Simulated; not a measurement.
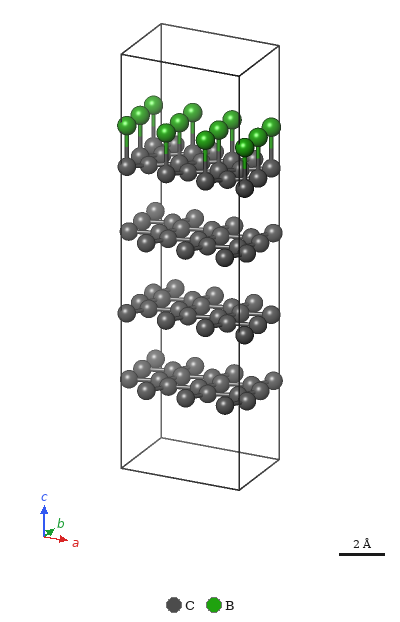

**Figure 1.** The input geometry (ball-and-stick view of the 3 × 3 repeat of the cell, with the vacuum cut short, seen slightly off an axis). An atom can appear more than once, as a periodic image. Near neighbours in the periodic cell (some may lie outside the picture): C has 3 C at 1.42 to 1.43 Å; C has 1 B at 1.88 Å and 3 C at 1.43 Å; B has 1 C at 1.88 Å.

## BC8: single-point calculation

- system: BC8 (slab, 9 atoms in the cell)
- method: DFT, PBE, dispersion d3bj, plane waves, PAW, no spin polarisation

The structure derives from a Materials Project entry.

The input
```yaml
crystal:
  lattice:
    - [2.4655379958, 0.0, 0.0]
    - [-1.2327689979, 2.1341461202, 0.0]
    - [0.0, 0.0, 29.1984345144]
  atoms:
    - { symbol: C, position: [0.5833101794, 0.1666203587, 0.2911114977] }
    - { symbol: C, position: [0.9166898206, 0.8333796413, 0.2911114977] }
    - { symbol: C, position: [0.0833101794, 0.1666203587, 0.4075372826] }
    - { symbol: C, position: [0.4166898206, 0.8333796413, 0.4075372826] }
    - { symbol: C, position: [0.5799755507, 0.1599511014, 0.5234901459] }
    - { symbol: C, position: [0.9132295234, 0.8264590468, 0.5234660363] }
    - { symbol: C, position: [0.0849425173, 0.1698850347, 0.6379265263] }
    - { symbol: C, position: [0.4182736273, 0.8365472546, 0.6336950132] }
    - { symbol: B, position: [0.0849466295, 0.1698932591, 0.7024611316] }
basis:
  ecutwfc: "450 eV"
kpoints:
  mp_grid: { grid: [12, 12, 1] }
hamiltonian:
  xc: pbe
  dispersion: d3bj
scf:
  occupations: { method: gaussian, width: 0.1 }
output:
  forces: true
  eigenvalues: true
efield:
  axis: 3
  dipole_correction: true
  ramp_width: 0.04
accuracy: high
```

Run as:
```bash
dft run input.yaml --threads 2 --pin off --max-ram 5120MiB --backend cpu --events-out ev --progress --plain --runs-dir out
```

The program's output
```
Engine: dft, x86_64-unknown-linux-gnu
Pseudopotentials: kind: paw
Pseudopotential: C, paw, valence charge 4, recommended cutoff 420 eV (normal), C.paw
Pseudopotential: B, paw, valence charge 3, recommended cutoff 420 eV (normal), B.paw
Functional definition: PBE
  parameter kappa = 0.804
  parameter beta = 0.06672455060314922
  exchange = pbe_x(kappa = kappa, mu = beta*pi^2/3)
  correlation = pbe_c(beta = beta)
Crystal: 9 atoms, lattice volume = 153.637 Å³
Basis set: ecut = 450 eV, 3395 PW (Γ), exchange–correlation on 40×40×480 points (8 copies of the dense FFT grid, shifted against one another)
Bands: 27, of which v1, the nominal top of the filled ones, is band 18 counted from 1 (17 counted from 0)
Symmetry: 2 space group operations
Space group: Cm (ITA 8), of the structure as read, at distance tolerance 5.4e-5 Å
k-points: 43 of 144 (time reversal used)
Non-local potential: C, projectors of the file, l = 0: 2, l = 1: 2, l = 2: 1
Non-local potential: B, projectors of the file, l = 0: 2, l = 1: 2, l = 2: 1
PAW form: soft (Blöchl's): semilocal exchange-correlation on the pseudo side does not see the compensation charge
PAW one-centre angular grid: C, 110 points (default); XC on 64 Gauss nodes
PAW one-centre angular grid: B, 110 points (default); XC on 64 Gauss nodes
Initial density: superposition of atomic densities (neutral atoms: chi_scale 0, normalization atom), corrected by the library's trained network
Initial wavefunctions: pseudopotential atomic-orbital guess
Functional: x = pbe(κ = 0.804, μ = 0.2195149727645171), c = pbe(β = 0.06672455060314922)
SCF iter   1: F=—  HF=-2161.279778 eV  |F-HF|=—  |Δ(HF+E_count)|=         —  Δρ=4.88e-3  dr2=5.62e-2  ethr=1.77e-3  p=-0.031 e·Å  D=-3.65e-2 V/Å  ΔV_dip=1.07 eV  dr2_dipole=1.01e-2  V_vac-E_F(+/−)=5.46/4.39 eV  ⟨swp⟩=9.3  Hψ=7149  notcnv=0  defer=11
efield: sawtooth ramp at fractional position 0.9768 (placed from the atoms, in the widest stretch of the axis that holds none; the zero of the levels goes with the place), width 0.0400; the density the first Hamiltonian is built on has a dipole p = -0.031 e·Å; the dipole correction subtracts the counter field D = -3.65e-2 V/Å, which shifts the + side's vacuum level by +1.07 eV against the − side's; the planar-averaged density in the ramp window peaks in size at 1.9e-5 e/Å³
preconditioner: auto → LDOS  [insulator: Δε(μ)=0.109 eV  Ē_g=14.417 eV  σ=0.100 eV  W_gap=0.56  n_scr=18 (ndim 8)  ℏωp=17.7 eV  f_vac=0.470  D(μ)=0.53/eV (n_scr^D=6)  ε∞_Penn≈2.5  β→1.0]
SCF iter   2: F=—  HF=-2161.279762 eV  |F-HF|=—  |Δ(HF+E_count)|=   1.54e-5  Δρ=2.35e-3  dr2=2.19e-2  ethr=1.61e-4  p=-0.016 e·Å  D=-1.85e-2 V/Å  ΔV_dip=0.54 eV  dr2_dipole=2.57e-5  V_vac-E_F(+/−)=4.76/4.22 eV  ⟨swp⟩=2.4  Hψ=2497  notcnv=0  defer=161
SCF iter   3: F=—  HF=-2161.278000 eV  |F-HF|=—  |Δ(HF+E_count)|=   1.76e-3  Δρ=1.82e-3  dr2=3.01e-2  ethr=6.26e-5  p=-0.006 e·Å  D=-6.81e-3 V/Å  ΔV_dip=0.20 eV  dr2_dipole=4.98e-3  V_vac-E_F(+/−)=4.51/4.31 eV  ⟨swp⟩=2.0  Hψ=1937  notcnv=0  defer=161
SCF iter   4: F=—  HF=-2161.275493 eV  |F-HF|=—  |Δ(HF+E_count)|=   2.51e-3  Δρ=1.33e-3  dr2=1.36e-2  ethr=6.26e-5  p=-0.013 e·Å  D=-1.51e-2 V/Å  ΔV_dip=0.44 eV  dr2_dipole=2.54e-3  V_vac-E_F(+/−)=4.73/4.29 eV  ⟨swp⟩=1.2  Hψ=1495  notcnv=0  defer=138
SCF iter   5: F=—  HF=-2161.274296 eV  |F-HF|=—  |Δ(HF+E_count)|=   1.20e-3  Δρ=5.89e-4  dr2=2.15e-3  ethr=3.90e-5  p=-0.012 e·Å  D=-1.44e-2 V/Å  ΔV_dip=0.42 eV  dr2_dipole=2.41e-4  V_vac-E_F(+/−)=4.72/4.30 eV  ⟨swp⟩=1.1  Hψ=1020  notcnv=0  defer=138
SCF iter   6: F=—  HF=-2161.274042 eV  |F-HF|=—  |Δ(HF+E_count)|=   2.53e-4  Δρ=1.39e-4  dr2=4.46e-5  ethr=6.13e-6  p=-0.012 e·Å  D=-1.41e-2 V/Å  ΔV_dip=0.41 eV  dr2_dipole=1.73e-7  V_vac-E_F(+/−)=4.70/4.29 eV  ⟨swp⟩=2.0  Hψ=1275  notcnv=0  defer=138
SCF iter   7: F=—  HF=-2161.274081 eV  |F-HF|=—  |Δ(HF+E_count)|=   3.86e-5  Δρ=3.55e-5  dr2=5.26e-6  ethr=1.28e-7  p=-0.012 e·Å  D=-1.43e-2 V/Å  ΔV_dip=0.42 eV  dr2_dipole=1.66e-7  V_vac-E_F(+/−)=4.71/4.29 eV  ⟨swp⟩=2.0  Hψ=1706  notcnv=0  defer=138
SCF iter   8: F=—  HF=-2161.274080 eV  |F-HF|=—  |Δ(HF+E_count)|=   9.42e-7  Δρ=7.29e-6  dr2=1.86e-7  ethr=1.50e-8  p=-0.012 e·Å  D=-1.44e-2 V/Å  ΔV_dip=0.42 eV  dr2_dipole=1.73e-8  V_vac-E_F(+/−)=4.71/4.29 eV  ⟨swp⟩=2.0  Hψ=1530  notcnv=0  defer=138
SCF iter   9: F=-2161.274080 eV  HF=-2161.274080 eV  |F-HF|=1.02e-9  |Δ(HF+E_count)|=   1.24e-7  Δρ=2.16e-6  dr2=1.55e-8  ethr=2.86e-10  p=-0.012 e·Å  D=-1.44e-2 V/Å  ΔV_dip=0.42 eV  dr2_dipole=2.04e-9  V_vac-E_F(+/−)=4.71/4.29 eV  ⟨swp⟩=15.6  Hψ=7004  notcnv=0
WARN: dispersion: an atom stands within reach of a switch of its C6 between two reference coordination numbers of its element: through that C6 alone, e_disp changes by 0.025 eV or more while the distances to its neighbours run over a stretch of 0.05 Å that contains this geometry (sites counted from 0 in the run's list of atoms or, in a supercell that it derives, in that cell's: here a list of 9) — site 8 (B): coordination number 1.362 (about 1.14 to 1.59 with every neighbour 0.05 Å farther or nearer), switch near 1.457 between the references 0.971 (weight 0.68) and 1.944 (weight 0.32), e_disp changing by some 0.03 eV. This is how the published method behaves, and the energy and the forces stay consistent. Where you compare this geometry's total energy with another's, compare their components.e_disp too, and, where the geometries are yours to choose, keep both on one side of the switch, which a site's coordination number tells: a relaxation that ends in reach of it can search the other side under relax.adjacent_minimum: search, except where no move that the cell, the constraints and the symmetry allow carries the atom there
SCF 1 converged in 9 iterations: F = -2161.274080 eV  dr2 = 1.55e-8
  greatest PAW one-centre occupation: 0.675 electrons in one spin orbital (limit 2), on the C atom at site 7 (counted from 0), in its partial waves of l = 0
SCF converged after 9 iterations
Free energy (F): -2161.274080 eV
Harris-Foulkes:  -2161.274080 eV  (|F-HF|=1.02e-9)
Internal energy: -2161.272273 eV  (E = F + TS)
E sigma→0 (E₀):  -2161.273177 eV
Entropy (-TS):   -0.001806 eV (-0.201 meV/atom)
Fermi energy:    1.593720 eV
Dipole field:    D = -0.014305 V/Å  (p = -0.012146 e·Å, saw-weighted, corrected)
Work function:   Φ+ = 4.7070 eV   Φ− = 4.2893 eV
Levels:          The Fermi level and band energies are counted from a zero that moves with the ramp; work functions are not
--- Per-component energies (eV) ---
  E_band       = -259.300429
  E_kinetic    = 766.499079
  E_local      = -28237.839073  (includes V_loc(G=0)·N_el)
  E_nonlocal   = 232.724987
  E_hartree    = 13773.281013
  E_xc         = -413.442903
  E_vxc        = -510.143614  (∫ρ·V_xc dr)
  E_paw        = -873.094077  (= ΣΔE_a)
  E_vpaw       = -56.921530  (= ΣTr[D̂ρ^β])
  E_aug_tail   = 0.000043  (compensation charges beyond the density's cutoff)
  E_efield     = 0.000087  (sawtooth field / dipole correction)
  E_vefield    = -0.173851  (∫n·V_field dr)
  E_ewald      = 12591.973913
  E_disp       = -1.375343  (pairwise vdW)
  E_smearing   = -0.001806  (= −TS)
  E_closure    = -0.000000  (closes the sum)
  Σ components = -2161.274080   (vs F -2161.274080, Δ=0.00e0)
--- Forces (eV/Å), atoms counted from 1 ---
  atom   1  C     -0.00000000    -0.01830334     0.00050249
  atom   2  C      0.00000000     0.01830971     0.00050291
  atom   3  C     -0.00000000     0.00810076    -0.00036181
  atom   4  C      0.00000000    -0.00793249    -0.00043266
  atom   5  C     -0.00000000    -0.00027353    -0.00010518
  atom   6  C      0.00000000     0.00047346     0.00088563
  atom   7  C     -0.00000000    -0.00121436     0.00386084
  atom   8  C      0.00000000     0.00092700    -0.00476188
  atom   9  B     -0.00000000    -0.00008594    -0.00016451
  max |Σ_I F_I| component: 7.42e-5 eV/Å
--- Band table (eV; the first three rows and the last of 43) ---
  k-point 0: bands = ["-19.1830", "-18.0606", "-17.9549", "-17.8440", "-9.7554", "-6.6986", "-6.1215", "-5.4333", "-4.8151", "-2.2647", "-2.2631", "-1.5117", "-1.5050", "-1.4559", "-1.4481", "-1.4234", "-1.4186", "2.3444", "5.1773", "6.1501", "6.3270", "6.9468", "7.4552", "8.7062", "8.7309", "8.7422", "8.9179"]
  k-point 1: bands = ["-19.0156", "-17.8956", "-17.7907", "-17.6808", "-9.5657", "-6.4992", "-5.9258", "-5.2420", "-4.6338", "-2.9441", "-2.6088", "-2.1631", "-2.0999", "-2.0689", "-1.8456", "-1.7956", "-1.7626", "2.5089", "5.3984", "6.3584", "6.5371", "7.1494", "7.6410", "8.5367", "8.9038", "9.1549", "9.2583"]
  k-point 2: bands = ["-18.5153", "-17.4023", "-17.2998", "-17.1928", "-8.9997", "-5.9058", "-5.3439", "-4.6753", "-4.6428", "-4.0940", "-3.8042", "-3.7414", "-3.7042", "-3.4122", "-2.6430", "-2.5912", "-2.5571", "2.9578", "6.0607", "6.6924", "7.1535", "7.4273", "7.7849", "8.4196", "9.0645", "9.3886", "9.4832"]
  k-point 42: bands = ["-14.8202", "-13.7549", "-13.6702", "-13.5859", "-10.0036", "-9.0227", "-8.9540", "-8.8910", "-8.3060", "-7.4516", "-7.3850", "-7.3340", "-4.8743", "-1.6513", "-1.2298", "-0.7638", "-0.5778", "1.1062", "3.3750", "3.9843", "4.3260", "4.5925", "4.8112", "8.3007", "10.9862", "11.4496", "11.8939"]
```

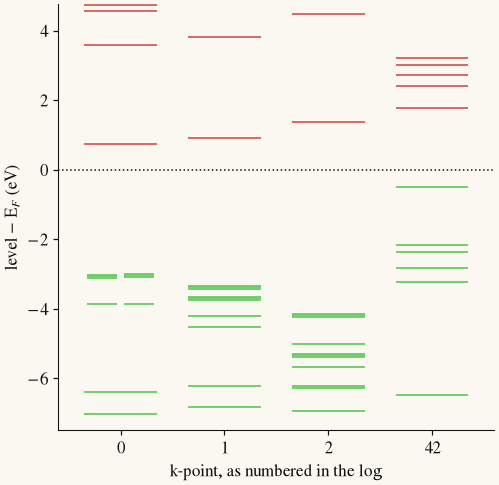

**Figure 2.** Kohn–Sham levels near the Fermi level (dotted) at the few k-points that the log prints; levels within 0.02 eV of each other stand side by side. The system is metallic on the full mesh.

Key numbers

- outcome: converged
- electrons treated: 35
- free energy: −2161.2741 eV
- Fermi energy: 1.594 eV
- gap on the k-point mesh: none (metallic)
- largest force (length of the vector): 0.018 eV/Å
- hardware: 2 threads of Intel Xeon (Granite Rapids), 192 GiB of memory available, shared host
- wall time: 4.3 s (CPU time 8.5 s)
- peak memory: 0.5 GiB

Remarks

Settings chosen away from the usual ones: basis.ecutwfc set to 450 eV (from 420); accuracy set to high.
